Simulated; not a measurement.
## Geometry relaxation of Al$_{5}$InSb$_{6}$ (part 1 of 2)

Al$_{5}$InSb$_{6}$ (12 atoms in the cell), computed with DFT PBE, scalar-relativistic, plane waves, PAW, no spin polarisation.

The structure was made by a generator, so it may or may not be a known phase. Figures and captions count atoms from 1; the log counts them from 0 in places.

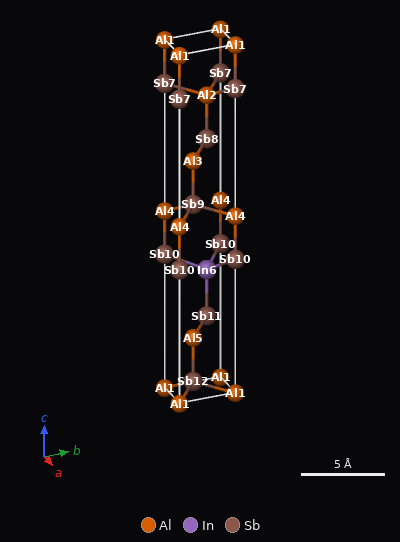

Fig. 1: The input geometry (ball-and-stick view of the cell of the calculation, seen slightly off an axis; atoms are numbered from 1 in the order of the input). An atom can appear more than once, as a periodic image. Near neighbours in the periodic cell (some may lie outside the picture): Al has 4 Sb at 2.66 to 2.73 Å; In has 4 Sb at 2.81 to 2.85 Å; Sb has 4 Al at 2.68 to 2.73 Å; Sb has 1 Al at 2.66 Å and 3 In at 2.81 Å; Sb has 3 Al at 2.72 Å and 1 In at 2.85 Å.

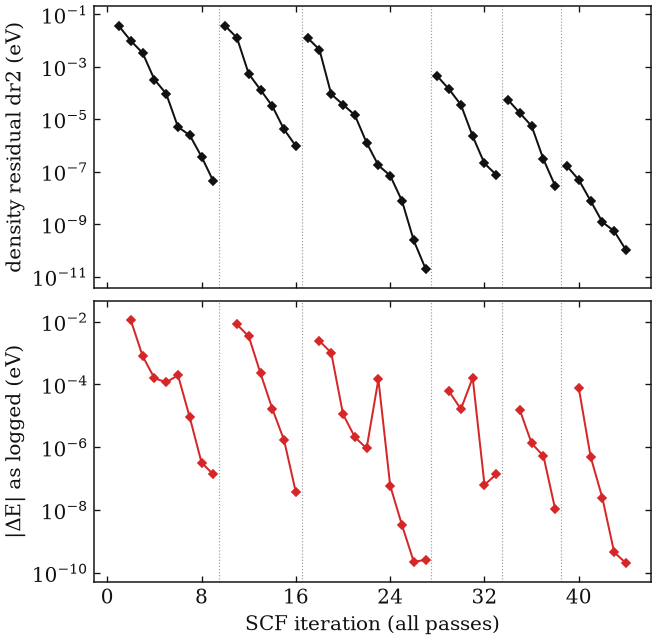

Fig. 2: Convergence of the self-consistent field: density residual dr2 and size of the energy change against the SCF iteration. The dotted lines part the SCF passes of the relaxation: geometry steps, rejected trials and re-solves on a re-selected basis. The 6 passes take 5 to 11 iterations each, 44 in all.

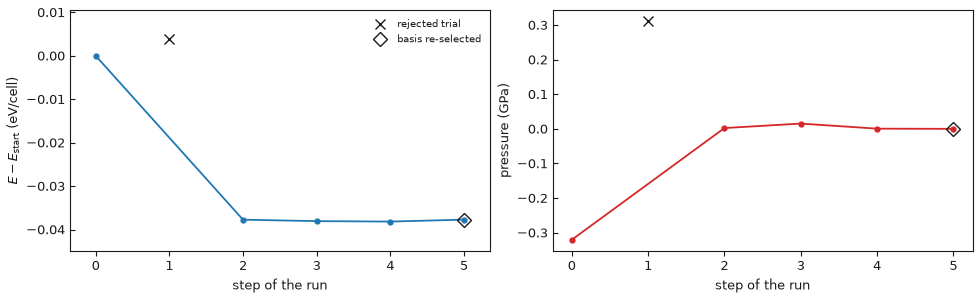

Fig. 3: Progress of the relaxation, step by step (the first geometry is step 0 here and step 1 in the log).

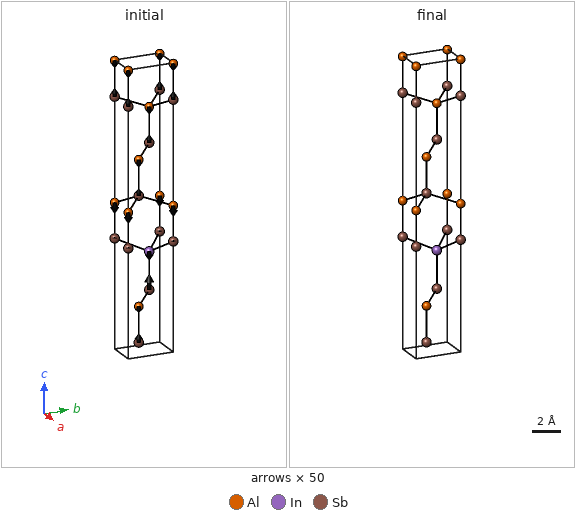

Fig. 4: Before (left) and after (right) the relaxation, at one scale (ball-and-stick view of the cell of the calculation, seen slightly off an axis). The black arrows give the displacements (without the part carried along by the change of the cell), magnified 50 times. The atom that moves furthest relative to the cell is Sb11 (0.024 Å). By element the largest moves are Sb 0.024 Å, Al 0.017 Å, In 0.014 Å. Cell: a = b 4.498 → 4.449 Å (−1.1 %), c 21.475 → 21.790 Å (+1.5 %). Volume −0.7 %. Among the contacts that change: Al4–Sb10 2.662 → 2.681 Å, Al1–Sb7 2.682 → 2.697 Å, Al1–Sb12 2.729 → 2.714 Å, In6–Sb10 2.806 → 2.793 Å. The space group stays P3m1 (No. 156). Over 4 geometry steps the energy falls by 38.2 meV per cell of the calculation. Largest force component: 0.11 eV/Å at the start, 0.00081 eV/Å at the end. Pressure: −0.32 GPa at the start and 0.00 GPa at the end. The line search rejected the trial step at point 1 (counted from 0) and went back. A last SCF at the same geometry on a re-selected plane-wave basis shifts the energy by +0.4 meV per cell of the calculation. (Atoms are counted from 1 in the order of the input.)

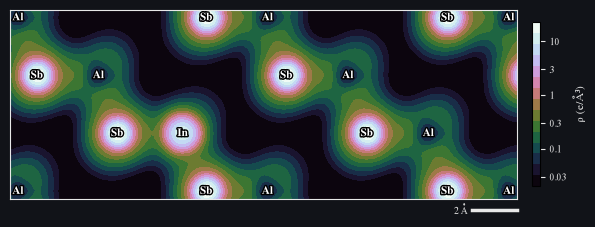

Fig. 5: Valence pseudo-density on the (110) plane of the conventional cell. Al–Sb (2.68 Å): ρ is about 0.4 e/Å³ halfway. In–Sb (2.79 Å): the density is about 0.37 e/Å³ at the midpoint. In–Sb (2.86 Å): the density is about 0.34 e/Å³ at the midpoint. Away from the nuclei the density in this plane falls to 0.01 e/Å³ at its lowest. Core electrons are frozen (PAW), so the fields are smoothed inside the atomic spheres.

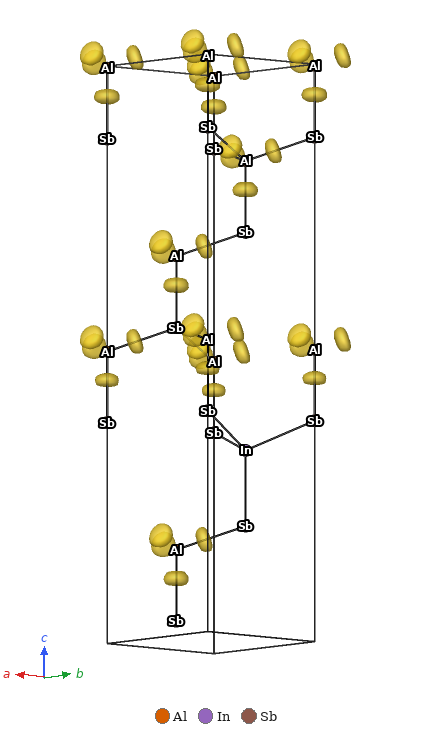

Fig. 6: Isosurface of the ELF at 0.85 (yellow), seen at an oblique angle. Core shells and regions of very low density are left out. Sticks mark near contacts. The outline is the cell set on symmetry axes. Values along the shortest contacts: Al–Sb (2.68 Å): the ELF peaks at about 0.90 between the atoms, which marks a covalent bond. In–Sb (2.79 Å): the ELF peaks at about 0.65 between the atoms.

These pictures come from the run below.

The input:
```yaml
crystal:
  lattice:
    - [4.4976562369, 0.0, 0.0]
    - [-2.2488281185, 3.8950845587, 0.0]
    - [0.0, 0.0, 21.4752407305]
  atoms:
    - { symbol: Al, position: [0.0, 0.0, 0.9978874272] }
    - { symbol: Al, position: [0.3333333333, 0.6666666667, 0.8339840465] }
    - { symbol: Al, position: [0.6666666667, 0.3333333333, 0.6700438537] }
    - { symbol: Al, position: [0.0, 0.0, 0.5064609615] }
    - { symbol: Al, position: [0.6666666667, 0.3333333333, 0.1619124247] }
    - { symbol: In, position: [0.3333333333, 0.6666666667, 0.3329587052] }
    - { symbol: Sb, position: [0.0, 0.0, 0.8729869386] }
    - { symbol: Sb, position: [0.3333333333, 0.6666666667, 0.7090948367] }
    - { symbol: Sb, position: [0.6666666667, 0.3333333333, 0.5451590996] }
    - { symbol: Sb, position: [0.0, 0.0, 0.3825120188] }
    - { symbol: Sb, position: [0.3333333333, 0.6666666667, 0.2000898124] }
    - { symbol: Sb, position: [0.6666666667, 0.3333333333, 0.036909875] }
basis:
  ecutwfc: 420
kpoints:
  mp_grid: { grid: [6, 6, 2] }
hamiltonian:
  xc: pbe
scf:
  occupations: { method: gaussian, width: 0.02 }
output:
  forces: true
  stress: true
  eigenvalues: true
  write_density: true
  write_potential: true
  elf: true
  volumetric_format: npy
relax:
  adjacent_minimum: "off"
  f_tol: 0.01
  max_steps: 80
  cell: { stress_tol: 0.05 }
```

Run as:
```bash
dft run input.yaml --threads 1 --pin off --max-ram 2560MiB --backend cpu --events-out ev --progress --plain --runs-dir out
```

What the program printed:
```
Engine: dft, x86_64-unknown-linux-gnu
Pseudopotentials: kind: paw
Pseudopotential: Al, paw, valence charge 3, recommended cutoff 420 eV (normal), Al.paw
Pseudopotential: In, paw, valence charge 13, recommended cutoff 420 eV (normal), In.paw
Pseudopotential: Sb, paw, valence charge 15, recommended cutoff 420 eV (normal), Sb.paw
Functional definition: PBE
  parameter kappa = 0.804
  parameter beta = 0.06672455060314922
  exchange = pbe_x(kappa = kappa, mu = beta*pi^2/3)
  correlation = pbe_c(beta = beta)
Crystal: 12 atoms, lattice volume = 376.219 Å³
Basis set: ecut = 420 eV, 7325 PW (Γ), exchange–correlation on 64×64×288 points (8 copies of the dense FFT grid, shifted against one another)
Bands: 71, of which v1, the nominal top of the filled ones, is band 59 counted from 1 (58 counted from 0)
Symmetry: 6 space group operations
Space group: P3m1 (ITA 156), of the structure as read, at distance tolerance 7.2e-5 Å
k-points: 14 of 72 (time reversal used)
Non-local potential: Al, projectors of the file, l = 0: 2, l = 1: 2, l = 2: 1
Non-local potential: In, projectors of the file, l = 0: 2, l = 1: 2, l = 2: 2, l = 3: 2
Non-local potential: Sb, projectors of the file, l = 0: 2, l = 1: 2, l = 2: 2, l = 3: 2
PAW form: soft (Blöchl's): semilocal exchange-correlation on the pseudo side does not see the compensation charge
PAW one-centre angular grid: Al, 110 points (default); XC on 64 Gauss nodes
PAW one-centre angular grid: In, 590 points (default); XC on 64 Gauss nodes
PAW one-centre angular grid: Sb, 590 points (default); XC on 64 Gauss nodes
Initial density: superposition of atomic densities (neutral atoms: chi_scale 0, normalization atom), corrected by the library's trained network
Initial wavefunctions: pseudopotential atomic-orbital guess
Functional: x = pbe(κ = 0.804, μ = 0.2195149727645171), c = pbe(β = 0.06672455060314922)
SCF iter   1: F=—  HF=-47194.080070 eV  |F-HF|=—  |Δ(HF+E_count)|=         —  Δρ=1.79e-3  dr2=3.54e-2  ethr=1.77e-3  ⟨swp⟩=7.6  Hψ=4094  notcnv=0  defer=1
preconditioner: auto → Resta (q_TF=auto, 2.249 Å⁻¹)  ε∞=3.7  [insulator: Δε(μ)=0.690 eV  Ē_g=8.796 eV  σ=0.020 eV  W_gap=1.00  n_scr=80 (ndim 8)  ℏωp=14.6 eV  f_vac=0.033  D(μ)=0.00/eV (n_scr^D=0)  ε∞_Penn≈3.7]
SCF iter   2: F=—  HF=-47194.069000 eV  |F-HF|=—  |Δ(HF+E_count)|=   1.11e-2  Δρ=1.05e-3  dr2=9.78e-3  ethr=3.00e-5  ⟨swp⟩=3.1  Hψ=1719  notcnv=0  defer=69
SCF iter   3: F=—  HF=-47194.068197 eV  |F-HF|=—  |Δ(HF+E_count)|=   8.03e-4  Δρ=4.11e-4  dr2=3.38e-3  ethr=8.29e-6  ⟨swp⟩=2.1  Hψ=1434  notcnv=0  defer=69
SCF iter   4: F=—  HF=-47194.068037 eV  |F-HF|=—  |Δ(HF+E_count)|=   1.59e-4  Δρ=1.95e-4  dr2=3.27e-4  ethr=2.86e-6  ⟨swp⟩=2.1  Hψ=1137  notcnv=0  defer=69
SCF iter   5: F=—  HF=-47194.068154 eV  |F-HF|=—  |Δ(HF+E_count)|=   1.17e-4  Δρ=7.89e-5  dr2=9.46e-5  ethr=2.77e-7  ⟨swp⟩=3.0  Hψ=1751  notcnv=0  defer=69
SCF iter   6: F=—  HF=-47194.068352 eV  |F-HF|=—  |Δ(HF+E_count)|=   1.97e-4  Δρ=3.06e-5  dr2=5.09e-6  ethr=8.02e-8  ⟨swp⟩=2.0  Hψ=1267  notcnv=0  defer=69
SCF iter   7: F=—  HF=-47194.068360 eV  |F-HF|=—  |Δ(HF+E_count)|=   8.94e-6  Δρ=1.06e-5  dr2=2.46e-6  ethr=4.32e-9  ⟨swp⟩=2.0  Hψ=1681  notcnv=0  defer=69
SCF iter   8: F=—  HF=-47194.068361 eV  |F-HF|=—  |Δ(HF+E_count)|=   3.23e-7  Δρ=4.10e-6  dr2=3.74e-7  ethr=2.08e-9  ⟨swp⟩=2.0  Hψ=1143  notcnv=0  defer=69
SCF iter   9: F=-47194.068361 eV  HF=-47194.068361 eV  |F-HF|=6.94e-9  |Δ(HF+E_count)|=   1.36e-7  Δρ=1.80e-6  dr2=4.35e-8  ethr=8.47e-11  ⟨swp⟩=16.9  Hψ=6839  notcnv=0
SCF 1 converged in 9 iterations: F = -47194.068361 eV  dr2 = 4.35e-8
  greatest PAW one-centre occupation: 0.995 electrons in one spin orbital (limit 2), on the Sb atom at site 9 (counted from 0), in its partial waves of l = 2
relax step   1: F+E_penalty+E_count = -47194.06836096 eV  Δ(F+E_penalty+E_count) = +0.000e0 eV  max|allowed force component| = 1.055e-1 eV/Å  Δτ_max = 0.0000 Å  P = -0.321 GPa  Ω = 376.219 Å³  (9 SCF iters, dr2 threshold 1.00e-7 eV, accepted)
Crystal: 12 atoms, lattice volume = 371.246 Å³
Basis set: ecut = 420 eV, 7291 PW (Γ), exchange–correlation on 64×64×288 points (8 copies of the dense FFT grid, shifted against one another)
Initial density: handed on by an earlier stage of this run
Initial wavefunctions: those handed on with the density
iter 1 solved again at ethr=2.57e-5 eV; its pass at ethr=3.10e-3 eV (dr2=3.03e-2 eV) is discarded
SCF iter   1: F=—  HF=-47194.075943 eV  |F-HF|=—  |Δ(HF+E_count)|=         —  Δρ=2.51e-3  dr2=3.65e-2  ethr=2.57e-5  ⟨swp⟩=3.9  Hψ=5375  notcnv=0
preconditioner: auto → Resta (q_TF=auto, 2.254 Å⁻¹)  ε∞=3.8  [insulator: Δε(μ)=0.658 eV  Ē_g=8.835 eV  σ=0.020 eV  W_gap=1.00  n_scr=80 (ndim 8)  ℏωp=14.7 eV  f_vac=0.022  D(μ)=0.00/eV (n_scr^D=0)  ε∞_Penn≈3.8]
SCF iter   2: F=—  HF=-47194.067771 eV  |F-HF|=—  |Δ(HF+E_count)|=   8.17e-3  Δρ=1.46e-3  dr2=1.29e-2  ethr=2.57e-5  ⟨swp⟩=2.8  Hψ=1194  notcnv=0  defer=1
SCF iter   3: F=—  HF=-47194.064358 eV  |F-HF|=—  |Δ(HF+E_count)|=   3.41e-3  Δρ=1.98e-4  dr2=5.41e-4  ethr=1.10e-5  ⟨swp⟩=3.9  Hψ=1579  notcnv=0
SCF iter   4: F=—  HF=-47194.064584 eV  |F-HF|=—  |Δ(HF+E_count)|=   2.27e-4  Δρ=1.08e-4  dr2=1.33e-4  ethr=4.59e-7  ⟨swp⟩=2.0  Hψ=1118  notcnv=0
SCF iter   5: F=—  HF=-47194.064601 eV  |F-HF|=—  |Δ(HF+E_count)|=   1.69e-5  Δρ=5.22e-5  dr2=3.18e-5  ethr=1.13e-7  ⟨swp⟩=2.0  Hψ=1173  notcnv=0
SCF iter   6: F=—  HF=-47194.064603 eV  |F-HF|=—  |Δ(HF+E_count)|=   1.68e-6  Δρ=1.96e-5  dr2=4.10e-6  ethr=2.69e-8  ⟨swp⟩=2.0  Hψ=1820  notcnv=0
SCF iter   7: F=-47194.064602 eV  HF=-47194.064603 eV  |F-HF|=3.84e-7  |Δ(HF+E_count)|=   3.65e-8  Δρ=8.35e-6  dr2=9.54e-7  ethr=1.02e-9  ⟨swp⟩=17.3  Hψ=8123  notcnv=0
SCF 2 converged in 7 iterations: F = -47194.064602 eV  dr2 = 9.54e-7
relax step   2: F+E_penalty+E_count = -47194.06460246 eV  Δ(F+E_penalty+E_count) = +3.759e-3 eV  max|allowed force component| = 2.544e-1 eV/Å  Δτ_max = 0.0722 Å  P = +0.311 GPa  Ω = 371.246 Å³  energy of the carried Pulay correction = +9.692e-4 eV  (7 SCF iters, dr2 threshold 1.20e-6 eV, rejected (line search))
Crystal: 12 atoms, lattice volume = 373.535 Å³
Basis set: ecut = 420 eV, 7327 PW (Γ), exchange–correlation on 64×64×288 points (8 copies of the dense FFT grid, shifted against one another)
iter 1 solved again at ethr=9.51e-6 eV; its pass at ethr=3.10e-3 eV (dr2=1.12e-2 eV) is discarded
SCF iter   1: F=—  HF=-47194.109392 eV  |F-HF|=—  |Δ(HF+E_count)|=         —  Δρ=1.60e-3  dr2=1.26e-2  ethr=9.51e-6  ⟨swp⟩=3.9  Hψ=5701  notcnv=0
preconditioner: auto → Resta (q_TF=auto, 2.252 Å⁻¹)  ε∞=3.8  [insulator: Δε(μ)=0.696 eV  Ē_g=8.817 eV  σ=0.020 eV  W_gap=1.00  n_scr=80 (ndim 8)  ℏωp=14.6 eV  f_vac=0.026  D(μ)=0.00/eV (n_scr^D=0)  ε∞_Penn≈3.8]
SCF iter   2: F=—  HF=-47194.106961 eV  |F-HF|=—  |Δ(HF+E_count)|=   2.43e-3  Δρ=9.30e-4  dr2=4.54e-3  ethr=9.51e-6  ⟨swp⟩=1.1  Hψ=995  notcnv=0
SCF iter   3: F=—  HF=-47194.105938 eV  |F-HF|=—  |Δ(HF+E_count)|=   1.02e-3  Δρ=1.12e-4  dr2=9.01e-5  ethr=3.85e-6  ⟨swp⟩=2.9  Hψ=1504  notcnv=0
SCF iter   4: F=—  HF=-47194.105949 eV  |F-HF|=—  |Δ(HF+E_count)|=   1.13e-5  Δρ=5.24e-5  dr2=3.65e-5  ethr=7.64e-8  ⟨swp⟩=2.1  Hψ=1273  notcnv=0
SCF iter   5: F=—  HF=-47194.105951 eV  |F-HF|=—  |Δ(HF+E_count)|=   2.11e-6  Δρ=2.94e-5  dr2=1.45e-5  ethr=3.10e-8  ⟨swp⟩=2.0  Hψ=1820  notcnv=0
SCF iter   6: F=—  HF=-47194.105950 eV  |F-HF|=—  |Δ(HF+E_count)|=   9.20e-7  Δρ=1.05e-5  dr2=1.28e-6  ethr=1.23e-8  ⟨swp⟩=2.0  Hψ=1695  notcnv=0
SCF iter   7: F=—  HF=-47194.106096 eV  |F-HF|=—  |Δ(HF+E_count)|=   1.46e-4  Δρ=3.42e-6  dr2=1.75e-7  ethr=1.08e-9  ⟨swp⟩=2.0  Hψ=1818  notcnv=0
SCF iter   8: F=—  HF=-47194.106096 eV  |F-HF|=—  |Δ(HF+E_count)|=   5.99e-8  Δρ=1.38e-6  dr2=7.11e-8  ethr=1.48e-10  ⟨swp⟩=2.0  Hψ=1310  notcnv=0
SCF iter   9: F=—  HF=-47194.106096 eV  |F-HF|=—  |Δ(HF+E_count)|=   3.32e-9  Δρ=6.44e-7  dr2=7.80e-9  ethr=6.02e-11  ⟨swp⟩=2.0  Hψ=1147  notcnv=0
SCF iter  10: F=—  HF=-47194.106096 eV  |F-HF|=—  |Δ(HF+E_count)|=  2.26e-10  Δρ=1.82e-7  dr2=2.39e-10  ethr=6.61e-12  ⟨swp⟩=2.0  Hψ=1157  notcnv=0
SCF iter  11: F=-47194.106096 eV  HF=-47194.106096 eV  |F-HF|=2.18e-11  |Δ(HF+E_count)|=  2.55e-10  Δρ=6.07e-8  dr2=2.01e-11  ethr=1.00e-12  ⟨swp⟩=10.3  Hψ=5460  notcnv=0
SCF 3 converged in 11 iterations: F = -47194.106096 eV  dr2 = 2.01e-11
relax step   3: F+E_penalty+E_count = -47194.10609624 eV  Δ(F+E_penalty+E_count) = -3.774e-2 eV  max|allowed force component| = 4.667e-2 eV/Å  Δτ_max = 0.0165 Å  P = +0.002 GPa  Ω = 373.535 Å³  energy of the carried Pulay correction = +5.214e-4 eV  (11 SCF iters, accepted)
Crystal: 12 atoms, lattice volume = 373.506 Å³
iter 1 solved again at ethr=3.39e-7 eV; its pass at ethr=3.10e-3 eV (dr2=4.00e-4 eV) is discarded
SCF iter   1: F=—  HF=-47194.106342 eV  |F-HF|=—  |Δ(HF+E_count)|=         —  Δρ=3.52e-4  dr2=4.39e-4  ethr=3.39e-7  ⟨swp⟩=3.2  Hψ=4622  notcnv=0
preconditioner: auto → Resta (q_TF=auto, 2.252 Å⁻¹)  ε∞=3.8  [insulator: Δε(μ)=0.683 eV  Ē_g=8.811 eV  σ=0.020 eV  W_gap=1.00  n_scr=80 (ndim 8)  ℏωp=14.6 eV  f_vac=0.025  D(μ)=0.00/eV (n_scr^D=0)  ε∞_Penn≈3.8]
SCF iter   2: F=—  HF=-47194.106282 eV  |F-HF|=—  |Δ(HF+E_count)|=   5.99e-5  Δρ=2.02e-4  dr2=1.39e-4  ethr=3.39e-7  ⟨swp⟩=1.9  Hψ=1051  notcnv=0
SCF iter   3: F=—  HF=-47194.106266 eV  |F-HF|=—  |Δ(HF+E_count)|=   1.64e-5  Δρ=3.05e-5  dr2=3.56e-5  ethr=1.18e-7  ⟨swp⟩=2.0  Hψ=1250  notcnv=0
SCF iter   4: F=—  HF=-47194.106429 eV  |F-HF|=—  |Δ(HF+E_count)|=   1.63e-4  Δρ=1.35e-5  dr2=2.26e-6  ethr=3.02e-8  ⟨swp⟩=1.9  Hψ=1257  notcnv=0
SCF iter   5: F=—  HF=-47194.106429 eV  |F-HF|=—  |Δ(HF+E_count)|=   6.34e-8  Δρ=6.04e-6  dr2=2.06e-7  ethr=1.92e-9  ⟨swp⟩=2.1  Hψ=1389  notcnv=0
SCF iter   6: F=-47194.106429 eV  HF=-47194.106429 eV  |F-HF|=4.61e-8  |Δ(HF+E_count)|=   1.37e-7  Δρ=1.94e-6  dr2=7.67e-8  ethr=1.15e-10  ⟨swp⟩=15.1  Hψ=7212  notcnv=0
SCF 4 converged in 6 iterations: F = -47194.106429 eV  dr2 = 7.67e-8
relax step   4: F+E_penalty+E_count = -47194.10642884 eV  Δ(F+E_penalty+E_count) = -3.326e-4 eV  max|allowed force component| = 3.016e-2 eV/Å  Δτ_max = 0.0109 Å  P = +0.015 GPa  Ω = 373.506 Å³  energy of the carried Pulay correction = +5.271e-4 eV  (6 SCF iters, dr2 threshold 1.36e-7 eV, accepted)
Crystal: 12 atoms, lattice volume = 373.596 Å³
iter 1 solved again at ethr=4.42e-8 eV; its pass at ethr=3.10e-3 eV (dr2=5.22e-5 eV) is discarded
```

The PBE cell relaxation behind this (12 atoms in its input) needed 3.5 min of wall time on one thread of Intel Xeon Platinum 8259CL (Skylake/Cascade Lake), with a peak memory of 0.77 GiB. The host was shared, so the time is rough. The program was a development build.
